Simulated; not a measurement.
## Ga_Sr in SrO (Fm-3m): charge-transition levels and formation energies

Wanted: the transition levels of a substitutional impurity in SrO (Fm-3m), from a cell of 54 host atoms with 1 Sr taken out and 1 Ga put in.

Calculated with an electronic-structure code; place-levels on r2SCAN runs: charge-transition levels and formation energies with image-charge correction and potential alignment at the atomic sites; PAW set soft_1.

### Step 1. The starting structure

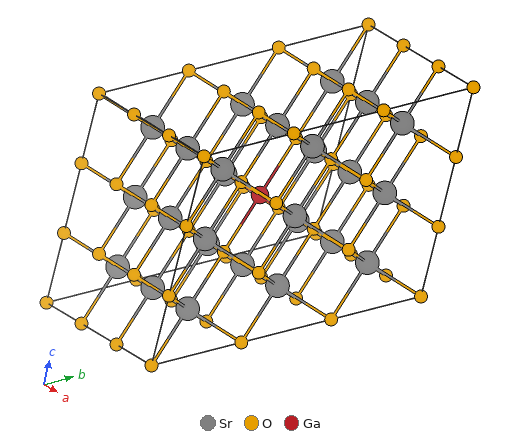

The cell as given, slightly off an axis (strontium grey, oxygen orange, gallium red). Bonds to atoms that aren't drawn are left out. Some periodic images of atoms are drawn too.

The cell holds 54 atoms: 26 Sr, 27 O and 1 Ga. Its edges and angles: a = 10.947 Å, b = 10.947 Å, c = 10.947 Å, α = 60.0°, β = 60.0°, γ = 60.0°. It derives from SrO (space group Fm-3m). Nearest the centre at fractional (0.500, 0.500, 0.500): Ga27 at 0.00 Å, O30 at 2.58 Å, O36 at 2.58 Å, O52 at 2.58 Å, O48 at 2.58 Å, O46 at 2.58 Å, O34 at 2.58 Å, Sr11 at 3.65 Å.

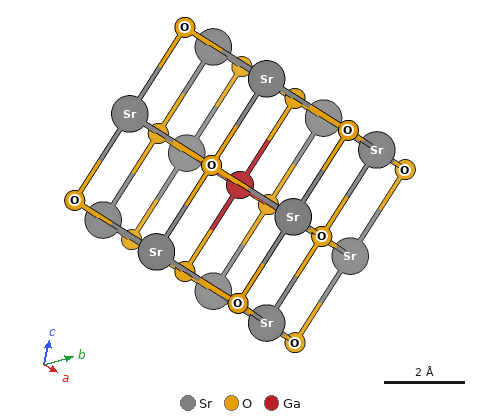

The atoms within 5 Å of the centre.

The host's dielectric constants go in as inputs: 3.86 for the electrons alone, 21.43 with the ions, computed on the host (DFPT, PBEsol, on the r2SCAN cell), and a cell off the functional's own equilibrium shifts the ionic part.

The cell's shortest repeat is 10.9 Å.

### Step 2. Charge states

Levels follow from differences of total energies between charge states, each relaxed by itself.

Random displacements of about 0.05 Å break the site symmetry at the start, so that the relaxation can reach a distorted minimum if there is one. Forces are taken at one point at (¼, ¼, ¼). The cell holds 1 electron more than the neutral one, with a uniform background that keeps it neutral on the whole.

The sampling was tested on the host first: at the k-points planned (1x1x1 shifted 0.25 0.25 0.25) its energy lies 0.003 eV an atom from the dense-mesh value, under the bound of 0.02 eV set for this test; that bounds the host's error, not the defect's.

One of the inputs; charge, spin and start change from state to state.

File qm1.relax/input.yaml:

```yaml
crystal:
  lattice:
    - [0.0, 7.74040792, 7.74040792]
    - [7.74040792, 0.0, 7.74040792]
    - [7.74040792, 7.74040792, 0.0]
  atoms:
    - { symbol: Sr, position: [0.16666667, 0.16666667, 0.16666667] }
    - { symbol: O, position: [0.0, 0.0, 0.0] }
[... 6 atom lines left out ...]
    - { symbol: Sr, position: [0.16666667, 0.5, 0.5] }
[... 1 atom line left out ...]
    - { symbol: Sr, position: [0.16666667, 0.5, 0.83333333] }
[... 3 atom lines left out ...]
    - { symbol: Sr, position: [0.16666667, 0.83333333, 0.5] }
[... 2 atom lines left out ...]
    - { symbol: O, position: [0.0, 0.66666667, 0.66666667] }
[... 2 atom lines left out ...]
    - { symbol: Sr, position: [0.5, 0.16666667, 0.5] }
[... 1 atom line left out ...]
    - { symbol: Sr, position: [0.5, 0.16666667, 0.83333333] }
[... 1 atom line left out ...]
    - { symbol: Sr, position: [0.5, 0.5, 0.16666667] }
[... 1 atom line left out ...]
    - { symbol: Ga, position: [0.5, 0.5, 0.5] }
[... 1 atom line left out ...]
    - { symbol: Sr, position: [0.5, 0.5, 0.83333333] }
    - { symbol: O, position: [0.33333333, 0.33333333, 0.66666667] }
    - { symbol: Sr, position: [0.5, 0.83333333, 0.16666667] }
[... 1 atom line left out ...]
    - { symbol: Sr, position: [0.5, 0.83333333, 0.5] }
    - { symbol: O, position: [0.33333333, 0.66666667, 0.33333333] }
[... 1 atom line left out ...]
    - { symbol: O, position: [0.33333333, 0.66666667, 0.66666667] }
[... 2 atom lines left out ...]
    - { symbol: Sr, position: [0.83333333, 0.16666667, 0.5] }
[... 3 atom lines left out ...]
    - { symbol: Sr, position: [0.83333333, 0.5, 0.16666667] }
[... 1 atom line left out ...]
    - { symbol: Sr, position: [0.83333333, 0.5, 0.5] }
    - { symbol: O, position: [0.66666667, 0.33333333, 0.33333333] }
[... 1 atom line left out ...]
    - { symbol: O, position: [0.66666667, 0.33333333, 0.66666667] }
[... 3 atom lines left out ...]
    - { symbol: O, position: [0.66666667, 0.66666667, 0.33333333] }
[... 1 atom line left out ...]
    - { symbol: O, position: [0.66666667, 0.66666667, 0.66666667] }
  host:
    repeats: [3, 3, 3]
    atoms:
      - { symbol: Sr, position: [0.5, 0.5, 0.5] }
      - { symbol: O, position: [0.0, 0.0, 0.0] }
total_charge: -1
basis:
  ecutwfc: 500
  xc_grid: 2
hamiltonian:
  xc: r2scan
  pseudopotentials: { kind: paw, paw: { folder: soft_1 } }
kpoints:
  mp_grid: { grid: [1, 1, 1], shift: [0.25, 0.25, 0.25] }
scf:
  occupations: { method: fixed }
  max_iter: 80
output:
  forces: true
  charged_corrections:
    epsilon: 3.86
    static_epsilon: 21.43
    defect_position: [0.5, 0.5, 0.5]
relax:
  f_tol: 0.02
  max_steps: 80
  random_displacement: { amplitude: 0.05, seed: 9964 }
checkpoint:
  write: "../qm1.relax.run"
  compress: false
  write_wavefunctions: true
  write_every: 100000
```

On the command line:

```bash
> dft run input.yaml --threads 4 --pin off --max-ram 15073MiB --backend cpu --events-out ev --progress --plain --runs-dir out
```

The relaxed structure is kept and the sampling changed to a 2×2×2 shifted mesh.

The run of this state that the levels use, under r2SCAN:

File qm1.point/input.yaml:

```yaml
crystal:
  checkpoint: "../qm1.relax.run"
  host: checkpoint
total_charge: -1
basis:
  ecutwfc: 500
  xc_grid: 2
hamiltonian:
  xc: r2scan
  pseudopotentials: { kind: paw, paw: { folder: soft_1 } }
kpoints:
  mp_grid: { grid: [2, 2, 2], shift: [0.5, 0.5, 0.5] }
scf:
  occupations: { method: fermi_dirac, width: 0.01 }
  max_iter: 80
output:
  forces: true
  eigenvalues: true
  charged_corrections:
    epsilon: 3.86
    static_epsilon: 21.43
    defect_position: [0.5, 0.5, 0.5]
  eigenstates: { localisation: true }
  populations: true
  band_densities: [{ bands: [v1, v1] }, { bands: [c1, c1] }]
  write_density: true
  write_potential: true
  volumetric_format: npy
checkpoint:
  read: "../qm1.relax.run"
  write: "../qm1.point.run"
  compress: false
  write_wavefunctions: false
  write_every: 100000
```

Relaxations under r2SCAN at one point at (¼, ¼, ¼); times on 4 threads of Arm Neoverse V1, shared host:

```
charge  moment (μB)  occupations    outcome  steps  largest displacement against the far atoms (Å)     time
    −1            0        fixed  converged     15                                            0.36    5 min
     0            1        fixed  converged     10                                            0.62  8.4 min
    +1            0        fixed  converged      9                                            0.75  3.3 min
```

Single points under r2SCAN at a 2×2×2 shifted mesh; times on 4 threads of Arm Neoverse V1, shared host:

```
charge  moment (μB)  occupations    outcome     time
    −1            0  fermi-dirac  converged  2.5 min
     0            1  fermi-dirac  converged  5.7 min
    +1            0  fermi-dirac  converged  2.6 min
```

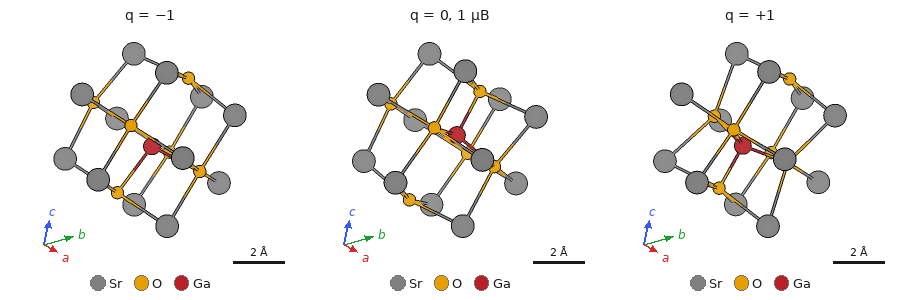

The structures near the centre after relaxation with r2SCAN, by charge.

Distances (Å) from Ga27 to the nearest atoms after relaxation with r2SCAN:

```
charge  moment (μB)      1.      2.      3.      4.       5.      6.
    −1            0  O 2.30  O 2.31  O 2.76  O 2.81   O 3.09  O 3.10
     0            1  O 2.00  O 2.00  O 2.00  O 3.22   O 3.22  O 3.22
    +1            0  O 1.92  O 1.92  O 1.96  O 1.96  Sr 3.18  O 3.29
```

### Step 3. Levels against the band edges, r2SCAN

A charged cell interacts with its images and the background, and its potential has another zero than the host's. place-levels removes the first by a point-charge model, screened by the static dielectric constant since the ions have relaxed around the charge, and the second by comparing potentials at atoms far from the defect.

The host is a run of the defect-free crystal in the same cutoffs, grids and k-points, so that basis and sampling errors cancel in part in the differences. Its band edges come from a run of the primitive cell that searches the zone for them. Chemical potentials are energies per atom of Sr (fcc) and Ga (alpha-Ga (Cmce)), run with the same functional and cutoff.

File levels.point.yaml:

```yaml
host:
  run: host.point.run
  levels_from: { run: edges.point.run }
states: [qm1.point.run, q0_M1.point.run, qp1.point.run]
geometry_from:
  qm1.point.run: qm1.relax.run
  q0_M1.point.run: q0_M1.relax.run
  qp1.point.run: qp1.relax.run
chemical_potentials:
  Sr:
    energy: -3555.131429
    dataset: "<sha256 of the dataset>"
  Ga:
    energy: -3790.270342
    dataset: <sha256 of the dataset>
epsilon: 3.86
static_epsilon: 21.43
vertical:
  - { from: qm1.point.run, to: qm1.point_neutral.run }
  - { from: qp1.point.run, to: qp1.point_neutral.run }
```

On the command line:

```bash
> dft place-levels levels.point.yaml -- --threads 4 --pin off --max-ram 15073MiB
```

Numbers of over 12 decimals in the logs are rounded to 6 here.

Output:

```text
[... repeated set-up lines and file paths are left out, and long positions are rounded to six places ...]
(+1/0) 2.720 eV above the valence edge, 1.079 eV under the conduction edge; not on the lower envelope
(0/-1) 2.500 eV above the valence edge, 1.298 eV under the conduction edge; not on the lower envelope
(+1/-1) 2.610 eV above the valence edge, 1.189 eV under the conduction edge: charges between them are lowest nowhere
formation energy of charge +1: +1.563 eV with the Fermi level at the valence edge
formation energy of charge 0: +4.283 eV with the Fermi level at the valence edge
formation energy of charge -1: +6.783 eV with the Fermi level at the valence edge
vertical -1 to 0: no energy, since no alignment is typed
  the change from vertical[0].from (qm1.point.run) to vertical[0].to (qm1.point_neutral.run): by its potential at epsilon 3.86 it stands at 0.519 0.501 0.479, with an rms radius of about 2.6 Å (1.5 1.5 1.5 Å across the planes of the cell's vectors); [...]
vertical +1 to 0: no energy, since no alignment is typed
  the change from vertical[1].from (qp1.point.run) to vertical[1].to (qp1.point_neutral.run): by its potential at epsilon 3.86 it is spread over the cell along a vector, with an rms radius of about 6.6 Å (3.6 3.6 4.3 Å across the planes of the cell's [...]
  edges by r2scan of host.levels_from (edges.point.run), its mesh sampled to repeats of 32.84 Å (the valence edge +0.086 eV and the conduction edge -0.223 eV from those of the host's own run), gap 3.799 eV; the host is sampled to repeats of 21.89 Å
  the defect's cells are sampled to repeats of 21.89 Å, like sampling
  charge +1: -111672.0393 eV with its correction of -0.025 eV, at epsilon 21.43, aligned at sites: -0.1243 eV, mean over 21 atomic sites at or beyond 5.47 Å from the defect at [0.5000, 0.5000, 0.5000], with -0.000000 for the charge's moments and without [...]
  charge 0: +0.000 eV for its dipole among its images, +0.099 omitted
  charge -1: -111651.7871 eV with its correction of +0.244 eV, at epsilon 21.43, aligned at sites: -0.1446 eV, mean over 21 atomic sites at or beyond 5.47 Å from the defect at [0.5000, 0.5000, 0.5000], with -0.000000 for the charge's moments and without [...]
  of states[2] (qp1.point.run): it parts from the run at its places by a charge that spreads by about 4.3 Å along one vector (1.5 Å or more is wide), by its potential at epsilon 3.86, taken for that of held ions (one typed too small widens it), where the cell [...]
  of states[1] (q0_M1.point.run): its alignment with the host at atomic sites is doubtful: the cell is too small to show whether the defect's potential has decayed: take a larger one; [...]
  of states[0] (qm1.point.run): its alignment with the host at atomic sites is doubtful: the cell is too small to show whether the defect's potential has decayed: take a larger one; [...]
  of vertical[0].to (qm1.point_neutral.run): stability_check_not_made
  of vertical[1].from (qp1.point.run): it parts from the run at its places by a charge that spreads by about 4.3 Å along one vector (1.5 Å or more is wide), by its potential at epsilon 3.86, taken for that of held ions (one typed too small widens it), where [...]
  of vertical[1].to (qp1.point_neutral.run): its moments are held at its close (magnetization.spin_locking), by a field of 0.037 eV a Bohr magneton, and its energy and levels are of the state that this holds: a run that lets them go can end lower; [...]
```

Wall time 0.4 s (4 threads of Arm Neoverse V1, shared host).

Levels between the charges placed, in eV above the valence top:

```
        gap (eV)  (+1/0)  (0/−1)
r2SCAN      3.80    2.72    2.50
```

Corrections by state:

```
charge  moment (μB)  image terms and alignment (eV)  band filling (eV)  ε used  over the lowest of its charge, as the program ranks them, band filling apart (eV)
    +1          0.0                          -0.025                  -   21.43                                                                              0.000
     0          1.0                           0.000                  -       -                                                                              0.000
    −1          0.0                           0.244                  -   21.43                                                                              0.000
```

The charged structures listed were also run neutral, and place-levels reads from each pair, by the potential or the spins, how wide the charge is by which they differ; that can be the carrier of either run.

```
charge  rms radius (Å)  spread where it is widest against the cell (Å)  wide from (Å)  reading
    +1             6.6                                            4.32           1.55     wide
    −1             2.6                                            1.54           1.55   narrow
```

The neutral runs of these pairs need not share the spin of the lowest neutral state, and very wide values only mean spread over the cell.

From the program's caveats on the states, each cut to its opening words:

- charge +1: it parts from the run at its places by a charge that spreads by about 4.3 Å along one vector (1.5 Å or more is wide), by its potential at epsilon 3.86, taken [...]
- charge +1, 0 (1 μB), −1: its alignment with the host at atomic sites is doubtful: the cell is too small to show whether the defect's potential has decayed: take a larger one
- charge +1: the far atoms show a dipole or second moment of the defect's charge, for which the correction takes or leaves out 0.066 eV: further moments aren't read, and [...]
- charge 0 (1 μB): the far atoms show a dipole or second moment of the defect's charge, for which the correction takes or leaves out 0.099 eV: further moments aren't read, and [...]
- charge 0 (1 μB): flagged: stability check not made
- charge −1: the far atoms show a dipole or second moment of the defect's charge, for which the correction takes or leaves out 0.054 eV: further moments aren't read, and [...]

The host's formation energy from the elements is -2.976 eV per atom; it sets how far the chemical potentials can move.

Limit set by the element alone; other compounds of these elements are not counted. Chemical potentials from the elements' reference states: O 0.00 eV, Sr -5.95 eV, Ga 0.00 eV. Formation energy by charge state (O-rich; gap 3.80 eV):

```
charge  at valence top (eV)  at conduction bottom (eV)  correction included (eV)
    +1                -4.39                      -0.59                     -0.02
     0                -1.67                      -1.67                      0.00
    −1                 0.83                      -2.97                      0.24
```

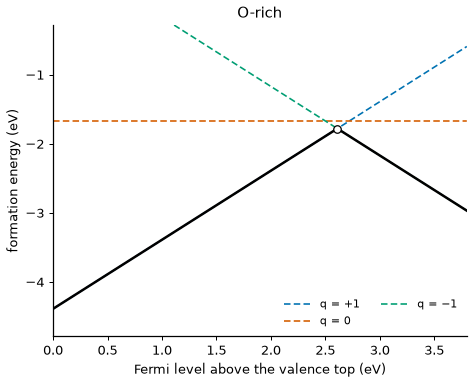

Formation energy against Fermi level; the thick line follows the lowest charge state and circles mark the transition levels.

Limit set by the element alone; other compounds of these elements are not counted. Chemical potentials from the elements' reference states: Sr 0.00 eV, O -5.95 eV, Ga 0.00 eV. Formation energy by charge state (Sr-rich; gap 3.80 eV):

```
charge  at valence top (eV)  at conduction bottom (eV)  correction included (eV)
    +1                 1.56                       5.36                     -0.02
     0                 4.28                       4.28                      0.00
    −1                 6.78                       2.98                      0.24
```

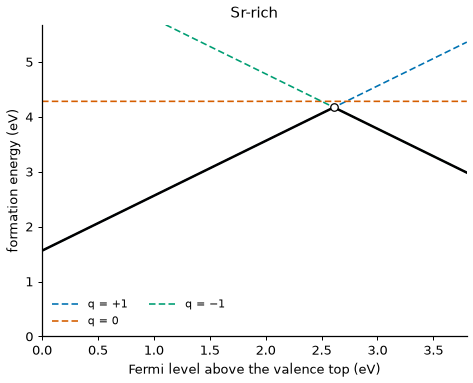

Formation energy against Fermi level; the thick line follows the lowest charge state and circles mark the transition levels.

The charge transition levels (eV, zero at the valence-band top of the host):

```
       conduction bottom  valence top
Ga_Sr               3.80         0.00
```

```
         level  energy (eV)
Ga_Sr  (+1/−1)         2.61
```

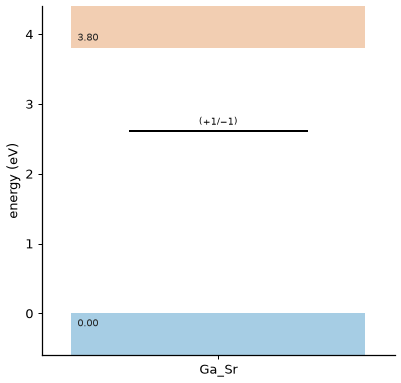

Charge transition levels. Shaded: valence and conduction bands.

### Step 4. Effect of the sampling

The relaxations' own energies give the levels at their sampling, for comparison.

File levels.relax_mesh.yaml:

```yaml
host:
  run: host.relax.run
  levels_from: { run: edges.relax.run }
states: [qm1.relax.run, q0_M1.relax.run, qp1.relax.run]
chemical_potentials:
  Sr:
    energy: -3555.131429
    dataset: "<sha256 of the dataset>"
  Ga:
    energy: -3790.270342
    dataset: <sha256 of the dataset>
```

On the command line:

```bash
> dft place-levels levels.relax_mesh.yaml -- --threads 4 --pin off --max-ram 15073MiB
```

Output:

```text
[...]
formation energy of charge +1: +1.540 eV with the Fermi level at the valence edge
formation energy of charge 0: +4.250 eV with the Fermi level at the valence edge
formation energy of charge -1: +6.743 eV with the Fermi level at the valence edge
  edges by r2scan of host.levels_from (edges.relax.run), its mesh sampled to repeats of 32.84 Å (the valence edge +0.075 eV and the conduction edge -0.477 eV from those of the host's own run), gap 3.799 eV; the host is sampled to repeats of 10.95 Å
[... the lines on each state left out ...]
```

Wall time 0.15 s (4 threads).

Levels between neighbouring charges, in eV above the valence top:

```
                        gap (eV)  (+1/0)  (0/−1)
one point at (¼, ¼, ¼)      3.80    2.71    2.49
  a 2×2×2 shifted mesh      3.80    2.72    2.50
```

Going from one point at (¼, ¼, ¼) to a 2×2×2 shifted mesh moves the levels that carry no band-filling term by up to 0.01 eV and formation energies against the elements by up to 0.04 eV.

### Step 5. What came out

| Quantity | Value |
| --- | --- |
| gap of the host | 3.80 eV (r2SCAN) |
| level (plus 1/0) | 2.72 eV above the valence top, not a change between lowest states |
| level (0/minus 1) | 2.50 eV above the valence top, not a change between lowest states |
| level (plus 1/minus 1) | 2.61 eV above the valence top |
| lowest of the charges placed, just above the valence top (0.02 eV) | +1 |
| lowest of the charges placed, just below the conduction bottom (0.02 eV) | −1 |
| lowest formation energy at mid-gap of the charges run, O-rich | -2.49 eV |
| lowest formation energy at mid-gap of the charges run, Sr-rich | 3.46 eV |

**Reading.** Of the charges placed (−1, 0 and +1), the lowest changes at 2.61 eV (+1/−1) above the valence top, in a gap of 3.80 eV. (+1/−1) passes over charge 0, which lies 0.11 eV above the two there; a lower structure or spin state of it, if missed, would change that. Charges above +1 and below −1 were not placed, so these runs say nothing of levels that involve them. States placed: +1 at 0 μB; 0 at 1 μB; −1 at 0 μB. Other spin states or structures, where not listed, weren't placed. Ga is taken at its element; compounds, which aren't counted here, bound the chemical potentials and would shift these formation energies. The lowest formation energy (O-rich) is negative across the gap, so the defect would form by itself: these chemical potentials lie beyond what competing compounds allow, or the host is unstable against it. Going from one point at (¼, ¼, ¼) to a 2×2×2 shifted mesh moves the levels that carry no band-filling term by up to 0.01 eV and formation energies against the elements by up to 0.04 eV. The program doubts the alignment of potentials for at least one state, a sign that the cell is small. Keep in mind: r2SCAN makes the gap too small and tends to spread out bound carriers; where a gas molecule sets a chemical potential or the host's formation energy, its binding is uncorrected.

[Logs are printed without paths, hosts, clocks, repeated set-up lines and the standing remarks that a program may print on its own settings, such as how far it seeks lower states.]

[Hosts, paths, dates, database ids (printed as entryN), source tags and the programs' standing remarks are cut or masked in the printed files.]

[Where a table of states has a column of steps, it counts the stored structures, which are thinned; the runs took as many ionic steps or more.]

[A defect's name tells the site on which it was built; relaxed atoms can leave that site.]

[For some hosts the program warned that the k-mesh of the response run may be too coarse for force constants and the static dielectric constant; such warnings are not shown here.]
